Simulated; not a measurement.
# TaO2: a Ta vacancy, part 2 of 3

Aim: put a Ta vacancy into a supercell of TaO2 (P4_2/mnm host), relax it, and see where its spin, its levels and any extra charge sit.

DFT PBE, scalar-relativistic, plane waves, PAW. Earlier steps stand in the parts before.

## 4. The neutral defect

File input.yaml:

```yaml
crystal:
  lattice:
    - [5.007146, -5.007146, -2.876101]
    - [-5.007146, -5.007146, 2.876101]
    - [-5.007146, 5.007146, -8.628303]
  atoms:
    - { symbol: Ta, position: [0.6450959724, 0.0029472108, 0.6509488174] }
    - { symbol: Ta, position: [0.3750885864, 0.4999846282, 0.8748359793] }
    - { symbol: Ta, position: [0.3746670689, 0.0002116023, 0.3747323327] }
    - { symbol: Ta, position: [0.1048268365, -0.0023810439, 0.0986079231] }
    - { symbol: Ta, position: [0.124877411, 0.5002481926, 0.6259098668] }
    - { symbol: Ta, position: [0.8748871466, 0.4998813449, 0.3745771743] }
    - { symbol: Ta, position: [0.6249920048, 0.4997350715, 0.1235374467] }
    - { symbol: Ta, position: [0.3755956876, -9.73041e-05, 0.8749256384] }
    - { symbol: Ta, position: [0.111266924, -0.0002794466, 0.6146817407] }
    - { symbol: Ta, position: [0.8748973462, -1.1027e-06, 0.374614779] }
    - { symbol: Ta, position: [0.8749798769, 0.5003665874, 0.8747745008] }
    - { symbol: Ta, position: [0.623493591, 0.5036897969, 0.6250943892] }
    - { symbol: Ta, position: [0.6385380585, 0.0002244404, 0.1353899161] }
    - { symbol: Ta, position: [0.3750950358, 0.5006260843, 0.3748457627] }
    - { symbol: Ta, position: [0.1263183317, 0.4965635054, 0.1242632473] }
    - { symbol: O, position: [0.6350046371, 0.0001283953, 0.9598146494], spin: 0.2 }
    - { symbol: O, position: [0.402210555, -1.60929e-05, 0.6983615202] }
    - { symbol: O, position: [0.1609950895, 0.5013114431, 0.9472186057] }
    - { symbol: O, position: [0.1613191026, -0.0003241282, 0.4447752991] }
    - { symbol: O, position: [0.9182705967, 0.0008332683, 0.1955600949] }
    - { symbol: O, position: [0.9044511772, 0.496485919, 0.6924317005] }
    - { symbol: O, position: [0.6580767801, 0.4943956975, 0.4449824322] }
    - { symbol: O, position: [0.4164458906, 0.5087829253, 0.2015496111] }
    - { symbol: O, position: [0.1154298008, -6.27315e-05, 0.7898319789], spin: 0.2 }
    - { symbol: O, position: [0.8318170575, -0.0006900735, 0.5540275857] }
    - { symbol: O, position: [0.5888303587, 0.4987570237, 0.8021095022] }
    - { symbol: O, position: [0.5887471028, 0.000367389, 0.3052462581] }
    - { symbol: O, position: [0.347716114, 5.87179e-05, 0.0512172514] }
    - { symbol: O, position: [0.3333045598, 0.4912002572, 0.5477014238] }
    - { symbol: O, position: [0.0917410872, 0.5053291581, 0.3044057412] }
    - { symbol: O, position: [0.8454327847, 0.5038165697, 0.0570825528] }
    - { symbol: O, position: [0.9554661465, 0.7824497077, 0.9509228216], spin: 0.2 }
    - { symbol: O, position: [0.6790947593, 0.7770959216, 0.6851305246], spin: 0.2 }
    - { symbol: O, position: [0.4471305466, 0.2885959607, 0.9476405112] }
    - { symbol: O, position: [0.44749495, 0.8003414383, 0.4508805272] }
    - { symbol: O, position: [0.2031241129, 0.8098466402, 0.1978248424] }
    - { symbol: O, position: [0.1982906966, 0.2873239678, 0.694839906] }
    - { symbol: O, position: [0.947246968, 0.287675294, 0.4459414019] }
    - { symbol: O, position: [0.6949716035, 0.2879985133, 0.1984669251] }
    - { symbol: O, position: [0.3027851416, 0.711335043, 0.8014985035] }
    - { symbol: O, position: [0.0545433995, 0.7118237392, 0.5507199155] }
    - { symbol: O, position: [0.8026900717, 0.7123526343, 0.3038688878] }
    - { symbol: O, position: [0.7943379187, 0.2177482051, 0.7985476157], spin: 0.2 }
    - { symbol: O, position: [0.5467646285, 0.1902491983, 0.5517362831] }
    - { symbol: O, position: [0.5513796154, 0.712744105, 0.0543940996] }
    - { symbol: O, position: [0.3021113559, 0.1993964086, 0.2983268772] }
    - { symbol: O, position: [0.0706639382, 0.2230968752, 0.0641804475], spin: 0.2 }
magnetization:
  spin_polarized: true
basis:
  ecutwfc: 420
  fft_grid_basis: typed
kpoints:
  mp_grid: { grid: [2, 2, 2] }
hamiltonian:
  xc: pbe
  pseudopotentials: { kind: paw }
scf:
  occupations: { method: gaussian, width: 0.05 }
output:
  forces: true
  stress: false
  eigenvalues: true
  bader: true
  write_density: true
  volumetric_format: npy
  populations: true
```

Command:

```sh
$ dft run input.yaml --threads 4 --pin off --max-ram 10240MiB --backend cpu --events-out ev --progress --plain --runs-dir out
```

Output:

```text
Warning: RAYON_NUM_THREADS=4 ignored (pool sized by the plan → 4); use --threads N
Engine: dft, x86_64-unknown-linux-gnu
Pseudopotentials: kind: paw
Pseudopotential: Ta, paw, valence charge 13, recommended cutoff 420 eV (normal), Ta.paw
Pseudopotential: O, paw, valence charge 6, recommended cutoff 420 eV (normal), O.paw
Functional definition: PBE
  parameter kappa = 0.804
  parameter beta = 0.06672455060314922
  exchange = pbe_x(kappa = kappa, mu = beta*pi^2/3)
  correlation = pbe_c(beta = beta)
Crystal: 47 atoms, lattice volume = 576.866 Å³
Basis set: ecut = 420 eV, 11269 PW (Γ), exchange–correlation on 108×108×150 points (8 copies of the dense FFT grid, shifted against one another)
Bands: 242, of which v1, the nominal top of the filled ones, is band 194 counted from 1 (193 counted from 0)
Symmetry: 1 space group operations
Space group: P1 (ITA 1), of the structure as read, at distance tolerance 8.3e-5 Å
Magnetic group: BNS 1.1 (UNI 1), of the structure as read, at distance tolerance 8.3e-5 Å
k-points: 8
Non-local potential: Ta, projectors of the file, l = 0: 3, l = 1: 2, l = 2: 2, l = 3: 1
Non-local potential: O, projectors of the file, l = 0: 2, l = 1: 2, l = 2: 1
PAW form: soft (Blöchl's): semilocal exchange-correlation on the pseudo side does not see the compensation charge
PAW one-centre angular grid: Ta, 590 points (default); XC on 64 Gauss nodes
PAW one-centre angular grid: O, 110 points (default); XC on 64 Gauss nodes
Initial density: superposition of atomic densities (chi_scale 0.1, normalization cell, long waves kept (reshape's long-wave potential 0.32 eV rms))
Starting moments: Σ|m| = 1.2 μB on 6 of 47 sites
Initial wavefunctions: pseudopotential atomic-orbital guess
Functional: x = pbe(κ = 0.804, μ = 0.2195149727645171), c = pbe(β = 0.06672455060314922)
SCF iter   1: F=—  HF=-167183.419671 eV  |F-HF|=—  |Δ(HF+E_count)|=         —  Δρ=3.54e-2 (↑3.54e-2 ↓3.22e-2)  dr2=4.73e1  dr2_m=1.55e-1  M=0.031 μB ∫|m|=0.228 μB  β_m=0.30  ethr=3.10e-3  ⟨swp⟩=6.0  Hψ=14330  notcnv=0  defer=313
Mixer restart at iter 1: flushing history
preconditioner: auto → Kerker (q_TF=auto, 2.553 Å⁻¹)  [metal: Δε(μ)=0.021 eV  Ē_g=11.145 eV  σ=0.050 eV  W_gap=0.22  n_scr=168 (ndim 8)  ℏωp=25.3 eV  f_vac=0.008  D(μ)=12.45/eV (n_scr^D=70)]
spin=Collinear: Kerker preconditioning applied to the charge; magnetization (m = ρ↑ − ρ↓) channel mixes plain (no charge-response kernel on spin).
SCF iter   2: F=—  HF=-167180.987978 eV  |F-HF|=—  |Δ(HF+E_count)|=    2.43e0  Δρ=2.31e-2 (↑2.31e-2 ↓2.26e-2)  dr2=2.11e1  dr2_m=8.61e-2  M=0.022 μB ∫|m|=0.162 μB  β_m=0.54  ethr=3.10e-3  ⟨swp⟩=1.9  Hψ=4537  notcnv=0  defer=554
SCF iter   3: F=—  HF=-167185.256176 eV  |F-HF|=—  |Δ(HF+E_count)|=    4.27e0  Δρ=1.06e-2 (↑9.87e-3 ↓1.06e-2)  dr2=4.78e0  dr2_m=7.53e-3  M=0.002 μB ∫|m|=0.061 μB  β_m=0.64  ethr=3.10e-3  ⟨swp⟩=3.0  Hψ=6345  notcnv=0  defer=629
SCF iter   4: F=—  HF=-167185.958026 eV  |F-HF|=—  |Δ(HF+E_count)|=   7.02e-1  Δρ=4.61e-3 (↑4.61e-3 ↓4.55e-3)  dr2=6.40e-1  dr2_m=7.41e-5  M=-0.002 μB ∫|m|=0.012 μB  β_m=0.71  ethr=1.23e-3  ⟨swp⟩=2.2  Hψ=6334  notcnv=0  defer=664
SCF iter   5: F=—  HF=-167185.963445 eV  |F-HF|=—  |Δ(HF+E_count)|=   5.42e-3  Δρ=2.09e-3 (↑2.03e-3 ↓2.09e-3)  dr2=1.81e-1  dr2_m=1.12e-4  M=-0.002 μB ∫|m|=0.006 μB  β_m=0.85  ethr=1.65e-4  ⟨swp⟩=2.0  Hψ=3965  notcnv=0  defer=664
SCF iter   6: F=—  HF=-167186.048772 eV  |F-HF|=—  |Δ(HF+E_count)|=   8.53e-2  Δρ=1.21e-3 (↑1.20e-3 ↓1.21e-3)  dr2=8.43e-2  dr2_m=1.23e-5  M=-0.001 μB ∫|m|=0.004 μB  β_m=0.90  ethr=4.68e-5  ⟨swp⟩=2.0  Hψ=5516  notcnv=0  defer=664
SCF iter   7: F=—  HF=-167186.051586 eV  |F-HF|=—  |Δ(HF+E_count)|=   2.81e-3  Δρ=7.96e-4 (↑7.76e-4 ↓7.96e-4)  dr2=3.63e-2  dr2_m=4.63e-6  M=-0.000 μB ∫|m|=0.003 μB  β_m=0.94  ethr=2.18e-5  ⟨swp⟩=2.0  Hψ=5584  notcnv=0  defer=664
SCF iter   8: F=—  HF=-167186.049676 eV  |F-HF|=—  |Δ(HF+E_count)|=   1.91e-3  Δρ=3.38e-4 (↑3.35e-4 ↓3.38e-4)  dr2=8.29e-3  dr2_m=4.96e-7  M=0.000 μB ∫|m|=0.001 μB  β_m=0.97  ethr=9.39e-6  ⟨swp⟩=2.0  Hψ=5540  notcnv=0  defer=664
SCF iter   9: F=—  HF=-167186.048959 eV  |F-HF|=—  |Δ(HF+E_count)|=   7.17e-4  Δρ=2.12e-4 (↑2.11e-4 ↓2.12e-4)  dr2=2.54e-3  dr2_m=5.76e-9  M=0.000 μB ∫|m|=0.000 μB  β_m=0.93  ethr=2.14e-6  ⟨swp⟩=2.2  Hψ=5626  notcnv=0  defer=660
SCF iter  10: F=—  HF=-167186.048738 eV  |F-HF|=—  |Δ(HF+E_count)|=   2.21e-4  Δρ=1.45e-4 (↑1.45e-4 ↓1.45e-4)  dr2=7.47e-4  dr2_m=1.37e-9  M=0.000 μB ∫|m|=0.000 μB  β_m=0.86  ethr=6.57e-7  ⟨swp⟩=2.1  Hψ=5846  notcnv=0  defer=657
SCF iter  11: F=—  HF=-167186.048715 eV  |F-HF|=—  |Δ(HF+E_count)|=   2.28e-5  Δρ=6.18e-5 (↑6.18e-5 ↓6.16e-5)  dr2=1.43e-4  dr2_m=9.19e-10  M=0.000 μB ∫|m|=0.000 μB  β_m=0.93  ethr=1.93e-7  ⟨swp⟩=2.1  Hψ=5828  notcnv=0  defer=654
SCF iter  12: F=—  HF=-167186.048762 eV  |F-HF|=—  |Δ(HF+E_count)|=   4.72e-5  Δρ=3.72e-5 (↑3.69e-5 ↓3.72e-5)  dr2=7.00e-5  dr2_m=9.38e-10  M=0.000 μB ∫|m|=0.000 μB  β_m=0.87  ethr=3.71e-8  ⟨swp⟩=2.0  Hψ=5806  notcnv=0  defer=654
SCF iter  13: F=—  HF=-167186.049633 eV  |F-HF|=—  |Δ(HF+E_count)|=   8.70e-4  Δρ=1.22e-5 (↑1.22e-5 ↓1.22e-5)  dr2=6.38e-6  dr2_m=7.52e-11  M=0.000 μB ∫|m|=0.000 μB  β_m=0.94  ethr=1.81e-8  ⟨swp⟩=2.0  Hψ=6512  notcnv=0  defer=654
SCF iter  14: F=—  HF=-167186.049634 eV  |F-HF|=—  |Δ(HF+E_count)|=   1.35e-6  Δρ=8.49e-6 (↑8.49e-6 ↓8.43e-6)  dr2=2.07e-6  dr2_m=2.62e-11  M=0.000 μB ∫|m|=0.000 μB  β_m=0.90  ethr=1.65e-9  ⟨swp⟩=2.0  Hψ=5656  notcnv=0  defer=654
SCF iter  15: F=—  HF=-167186.049634 eV  |F-HF|=—  |Δ(HF+E_count)|=   4.10e-8  Δρ=4.29e-6 (↑4.29e-6 ↓4.28e-6)  dr2=6.11e-7  dr2_m=1.95e-11  M=0.000 μB ∫|m|=0.000 μB  β_m=0.84  ethr=5.35e-10  ⟨swp⟩=2.0  Hψ=5924  notcnv=0  defer=654
SCF iter  16: F=—  HF=-167186.049634 eV  |F-HF|=—  |Δ(HF+E_count)|=   2.84e-8  Δρ=1.79e-6 (↑1.77e-6 ↓1.79e-6)  dr2=1.58e-7  dr2_m=5.36e-12  M=0.000 μB ∫|m|=0.000 μB  β_m=0.92  ethr=1.58e-10  ⟨swp⟩=2.0  Hψ=5835  notcnv=0  defer=654
SCF iter  17: F=-167186.049634 eV  HF=-167186.049634 eV  |F-HF|=1.34e-8  |Δ(HF+E_count)|=  9.31e-10  Δρ=8.23e-7 (↑8.15e-7 ↓8.23e-7)  dr2=3.13e-8  dr2_m=1.74e-12  M=0.000 μB ∫|m|=0.000 μB  ethr=2.58e-11  ⟨swp⟩=12.4  Hψ=16161  notcnv=0
SCF 1 converged in 17 iterations: F = -167186.049634 eV  dr2 = 3.13e-8
WARN: the starting moments were not kept: the SCF closed with an absolute magnetisation of 3.9e-5 μB, where they sum to 1.2 μB in size (6 sites). That is at most 0.1 of that sum. Measured as dr2_m measures the in/out step, that magnetisation stands 4.8e-11 eV from none, at or under the dr2_threshold of 1.0e-7 eV: it is no larger than a step whose dr2_m would equal this threshold. The system may hold no moment; this SCF shows only that its start led to no more than that. To try another start: raise the starting moments (crystal.atoms[].spin, magnetization.per_species, magnetization.initial_magnetization, or on a non-collinear deck that types none of these the spinor_matrix: blocks that start its atoms; where the total moment is fixed, keep their sum and leave initial_magnetization as it is; typed ones take the place of any that the run laid by itself, positive ones on a crystal's lanthanoids without a Hubbard term where scf.initial_density.shell_occupations: [] is typed) or, if the notice of its spin-set hold's release reads "site moments contracting" or "site moments show no strong build", lengthen the hold (scf.mixing.spin_hold: { on: { confirm: 4 } }). Each may lead to a state that holds a moment. A second SCF, from the converged charge density, with the starting moments and any scf.initial_density.shell_occupations laid on it anew, would have followed, and was not run: the deck does not ask for one (magnetization.retry_lost_moments is false, the default). To let it run, set magnetization.retry_lost_moments: true and run the deck again, where that key's refused combinations let it; where memory then withholds it, that run's warning says so.
SCF converged after 17 iterations
Magnetization: 0.0000 μB (193.5000 up, 193.5000 down)
Absolute magnetization: 0.0000 μB (∫|ρ↑−ρ↓|, with the PAW one-centre terms)
Spin contamination: 0.0000 ħ² per cell (⟨S²⟩ above its minimum at these occupations)
Per-site moments (μB) at R_I (Å): [(3.663735859835379e-7, 0.7707100245834152), (3.1900366343810467e-6, 0.8367855755487044), (6.902631550108203e-7, 0.8235723166530255), (3.6951695871728615e-7, 0.7715930326632937), (1.247402377990437e-6, 0.8379221275388808), (-5.087879555472203e-7, 0.8385482473358632), (1.2834408993855968e-6, 0.8376764950286812), (2.011181302688231e-6, 0.7946771608023564), (1.1588766952567606e-6, 0.8024503522793573), (1.4131922851113814e-7, 0.8402296124790926), (4.71570132152947e-7, 0.8246731236780895), (2.384945027550588e-7, 0.7999711357887047), (1.182648115374397e-6, 0.8050809347984349), (-1.0358547645321627e-7, 0.8524013827000793), (2.5295795682438605e-7, 0.8001384768824142), (-2.1834884473531897e-7, 0.7946771608023564), (-1.4697400748198957e-7, 0.8417618085190067), (1.4607473295988968e-7, 0.8368037104458608), (-2.2882931460500174e-8, 0.8277880332511949), (-1.3127759176637244e-8, 0.8368150590430512), (1.274435532903173e-7, 0.8384882259866935), (1.967268259673136e-8, 0.8391053121311919), (1.0116323857764584e-7, 0.8376764950286812), (-2.1382991231931422e-7, 0.7971963065053528), (-1.5343242344837074e-8, 0.8371016109530104), (1.4489581246188803e-7, 0.8367855755487044), (-2.2811782159434453e-8, 0.8283176284496693), (-1.4618179196639393e-7, 0.8418633004051961), (9.807402364641743e-8, 0.8379221275388808), (2.1130713416221697e-8, 0.8385482473358632), (1.3038120950838515e-7, 0.8383450120691842), (-5.3184843879864456e-8, 0.7715930326632937), (-5.494579857189238e-8, 0.7874424825539144), (-2.8731338811817476e-7, 0.8432763167726733), (-3.987540143147542e-8, 0.833323736070306), (-4.7491258241762607e-8, 0.8235723166530255), (-7.211137290922231e-8, 0.8416562491039039), (1.1334249423137581e-7, 0.8403050376010576), (-7.64843623398289e-8, 0.8422903635243366), (-2.895205773321699e-7, 0.8429205647753084), (-7.505403618755103e-8, 0.8424981318291854), (1.1355889065088793e-7, 0.8402296124790926), (-5.532672398081613e-8, 0.7707100245834152), (-4.922836468462077e-8, 0.8239287424334756), (-7.514534807417837e-8, 0.8414423089811195), (-3.98694818521974e-8, 0.8317844357259956), (-5.5028538831132055e-8, 0.7868718341329223)]
Free energy (F): -167186.049634 eV
Harris-Foulkes:  -167186.049634 eV  (|F-HF|=1.34e-8)
Internal energy: -167186.033781 eV  (E = F + TS)
E sigma→0 (E₀):  -167186.041707 eV
Entropy (-TS):   -0.015853 eV (-0.337 meV/atom)
Fermi energy:    12.468889 eV
--- Per-component energies (eV) ---
  E_band       = -2948.753232
  E_kinetic    = 11062.655952
  E_local      = -23847.240482  (includes V_loc(G=0)·N_el)
  E_nonlocal   = 1744.853120
  E_hartree    = 8490.523471
  E_xc         = -5621.554704
  E_vxc        = -6051.108482  (∫ρ·V_xc dr)
  E_paw        = -131009.957956  (= ΣΔE_a)
  E_vpaw       = -2839.038057  (= ΣTr[D̂ρ^β])
  E_aug_tail   = 0.081957  (compensation charges beyond the density's cutoff)
  E_ewald      = -28005.395139
  E_smearing   = -0.015853  (= −TS)
  E_closure    = 0.000000  (closes the sum)
  Σ components = -167186.049634   (vs F -167186.049634, Δ=0.00e0)
--- Forces (eV/Å), atoms counted from 1 ---
  atom   1  Ta    -0.01469274    -0.01949616     0.01222376
  atom   2  Ta    -0.00020110     0.00154182     0.01005415
  atom   3  Ta    -0.00716481    -0.00526892     0.01144567
  atom   4  Ta     0.02307015     0.02376598    -0.01186481
  atom   5  Ta     0.00205322    -0.00139944     0.01534355
  atom   6  Ta    -0.00209728     0.00413719    -0.00512790
  atom   7  Ta    -0.00289558    -0.00012675    -0.01235793
  atom   8  Ta    -0.00846947     0.00992756     0.00950446
  atom   9  Ta    -0.00516770    -0.01309140     0.01163879
  atom  10  Ta    -0.00064241     0.00247221    -0.00161296
  atom  11  Ta     0.00761724     0.00693546    -0.00264972
  atom  12  Ta    -0.03869971    -0.02177737    -0.02264338
  atom  13  Ta     0.01480669     0.00542606     0.00283715
  atom  14  Ta     0.00351311     0.00059448     0.00194218
  atom  15  Ta     0.02511341     0.00727909     0.01674604
  atom  16  O     -0.00471922     0.00240792    -0.01366381
  atom  17  O     -0.00509822     0.00695982    -0.00817690
  atom  18  O      0.00028491    -0.00210017    -0.00380098
  atom  19  O     -0.00362260     0.00409448     0.00322232
  atom  20  O      0.00264795    -0.00442077     0.00307007
  atom  21  O      0.00713797    -0.00544380    -0.00399951
  atom  22  O     -0.00390344     0.00662860     0.01112455
  atom  23  O     -0.00867250     0.00681734     0.00242229
  atom  24  O      0.00561099    -0.00306938    -0.00140827
  atom  25  O     -0.00076724     0.00361179    -0.00774797
  atom  26  O     -0.00294036     0.00301520     0.00933120
  atom  27  O      0.00097884    -0.00139346    -0.00061107
  atom  28  O      0.00874445    -0.01008190     0.00960555
  atom  29  O      0.00928352    -0.00475273    -0.00583653
  atom  30  O      0.00299091    -0.00752179    -0.00473805
  atom  31  O     -0.00507504     0.00312763     0.00657882
  atom  32  O     -0.00474341    -0.00804969    -0.00359353
  atom  33  O      0.02629524     0.02752521    -0.01077242
  atom  34  O     -0.00236888     0.00037890     0.00039647
  atom  35  O      0.00781033     0.00426941     0.00392513
  atom  36  O     -0.00399662    -0.00068462     0.00819135
  atom  37  O     -0.00521351    -0.00204469    -0.00305722
  atom  38  O      0.00663401     0.00508560    -0.00575515
  atom  39  O      0.00054682    -0.00070322    -0.00019247
  atom  40  O      0.00198271     0.00096523    -0.01252800
  atom  41  O     -0.00326859    -0.00116768     0.00029610
  atom  42  O     -0.00199007    -0.00432735     0.00737204
  atom  43  O     -0.00213363    -0.00103196    -0.00453783
  atom  44  O      0.01256738     0.00990430    -0.00763811
  atom  45  O      0.00073667     0.00028821    -0.00346899
  atom  46  O     -0.00615226    -0.00217110    -0.00923990
  atom  47  O     -0.02573169    -0.02703518     0.00974991
  max |Σ_I F_I| component: 1.88e-6 eV/Å
--- Band table (eV; the first three rows and the last of 16) ---
[... 4 lines left out ...]
--- Löwdin populations: 47 sites ---
  site symbol       q [e]    m [muB]
     0     Ta     11.2809     0.0000
     1     Ta     11.5614     0.0000
     2     Ta     11.3135     0.0000
     3     Ta     11.2806     0.0000
     4     Ta     11.5583     0.0000
     5     Ta     11.5565    -0.0000
     6     Ta     11.5611     0.0000
     7     Ta     11.3364     0.0000
     8     Ta     11.4636     0.0000
     9     Ta     11.7389     0.0000
    10     Ta     11.5266     0.0000
    11     Ta     11.5429     0.0000
    12     Ta     11.4691     0.0000
    13     Ta     11.5631    -0.0000
    14     Ta     11.5429     0.0000
    15      O      6.6151    -0.0000
    16      O      6.6865    -0.0000
    17      O      6.6644     0.0000
    18      O      6.6544    -0.0000
    19      O      6.6431    -0.0000
    20      O      6.6622     0.0000
    21      O      6.6628     0.0000
    22      O      6.6654     0.0000
    23      O      6.6155    -0.0000
    24      O      6.6439    -0.0000
    25      O      6.6646     0.0000
    26      O      6.6529    -0.0000
    27      O      6.6863    -0.0000
    28      O      6.6653     0.0000
    29      O      6.6626     0.0000
    30      O      6.6622     0.0000
    31      O      6.5986    -0.0000
    32      O      6.5861    -0.0000
    33      O      6.6618    -0.0000
    34      O      6.7128    -0.0000
    35      O      6.7196    -0.0000
    36      O      6.6634    -0.0000
    37      O      6.6707     0.0000
    38      O      6.6673    -0.0000
    39      O      6.6624    -0.0000
    40      O      6.6680    -0.0000
    41      O      6.6702     0.0000
    42      O      6.5985    -0.0000
    43      O      6.7195    -0.0000
    44      O      6.6628    -0.0000
    45      O      6.7132    -0.0000
    46      O      6.5854    -0.0000
  spilling = 0.004229 (of n_electrons = 387.000000)
--- Bader charges: 47 sites ---
  site symbol  charge [e]  shift [e]    m [muB]
     0     Ta      2.8589     0.0055     0.0000
     1     Ta      2.4987     0.0034     0.0000
     2     Ta      2.8773     0.0055     0.0000
     3     Ta      2.8592     0.0055     0.0000
     4     Ta      2.5110     0.0034     0.0000
     5     Ta      2.5211     0.0035     0.0000
     6     Ta      2.5066     0.0034     0.0000
     7     Ta      2.8528     0.0058     0.0000
     8     Ta      2.6359     0.0044     0.0000
     9     Ta      2.2605     0.0029     0.0000
    10     Ta      2.5385     0.0034     0.0000
    11     Ta      2.5009     0.0031     0.0000
    12     Ta      2.6270     0.0043     0.0000
    13     Ta      2.4619     0.0025     0.0000
    14     Ta      2.5008     0.0031     0.0000
    15      O     -1.1271     0.0030     0.0000
    16      O     -1.2418     0.0013     0.0000
    17      O     -1.2448     0.0017     0.0000
    18      O     -1.2303     0.0020     0.0000
    19      O     -1.2211     0.0018     0.0000
    20      O     -1.2423     0.0016     0.0000
    21      O     -1.2432     0.0016     0.0000
    22      O     -1.2460     0.0016     0.0000
    23      O     -1.1274     0.0030     0.0000
    24      O     -1.2219     0.0018     0.0000
    25      O     -1.2450     0.0017     0.0000
    26      O     -1.2291     0.0020     0.0000
    27      O     -1.2415     0.0013     0.0000
    28      O     -1.2458     0.0016     0.0000
    29      O     -1.2432     0.0016     0.0000
    30      O     -1.2424     0.0016     0.0000
    31      O     -1.1196     0.0034     0.0000
    32      O     -1.1163     0.0034     0.0000
    33      O     -1.2407     0.0018     0.0000
    34      O     -1.2448     0.0008     0.0000
    35      O     -1.2505     0.0009     0.0000
    36      O     -1.2420     0.0017     0.0000
    37      O     -1.2502     0.0016     0.0000
    38      O     -1.2451     0.0017     0.0000
    39      O     -1.2412     0.0018     0.0000
    40      O     -1.2452     0.0016     0.0000
    41      O     -1.2499     0.0016     0.0000
    42      O     -1.1192     0.0034     0.0000
    43      O     -1.2506     0.0009     0.0000
    44      O     -1.2420     0.0017     0.0000
    45      O     -1.2448     0.0008     0.0000
    46      O     -1.1159     0.0034     0.0000
  estimated error of the sums over rays = 4.2e-4 e
```

It took 4.8 min on 4 threads of Intel Xeon Platinum 8259CL at 2.50GHz (Skylake/Cascade Lake), shared host; peak memory 3.6 GiB.

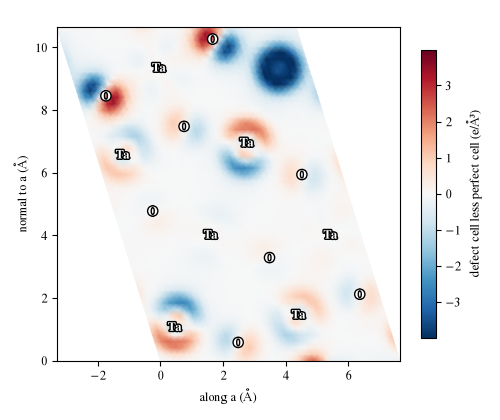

Density of the defect cell less that of the perfect one in a lattice plane of the grid's cell (edges 7.64 and 11.16 Å, at 0.000 of the third edge), which holds Ta and O; moved atoms show as pairs of gain and loss.

[end of part 2 of 3]
